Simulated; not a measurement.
# Zone-centre vibrations of GaN

GaN (space group Fm3̄m, No. 225); a = 4.181 Å. Zone-centre modes computed with LDA by linear response, at the computed lattice constants. Each line is drawn with a width of 12 cm⁻¹, chosen for the plot; the lines are those of transverse modes, and the longitudinal ones of polar modes lie higher.

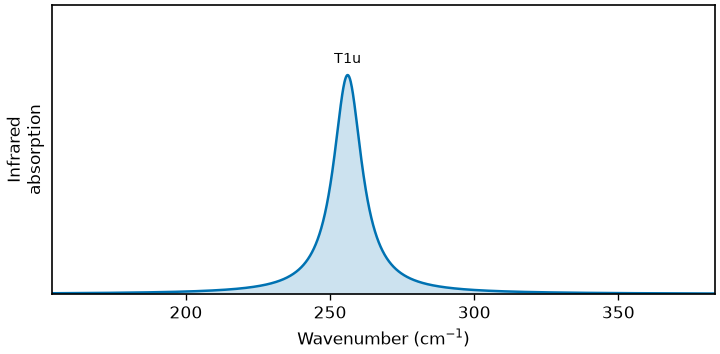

With two atoms in the primitive cell there are 3 optical modes. The two transverse ones lie at 256.1 cm⁻¹; the longitudinal one is lifted by its electric field. The vibrations raise the dielectric constant from 7.93 (electrons alone) to 52.3. By the Lyddane–Sachs–Teller relation the longitudinal partner of the single infrared mode then lies at 657 cm⁻¹.

This is not the usual form of GaN, which has the space group P6₃mc.

Measured cost: 33 s on 4 threads of Arm Neoverse N1, shared host (DFPT phonons, LDA, GaN, 2 atoms, k-mesh 16×16×16, cutoff 420 eV).
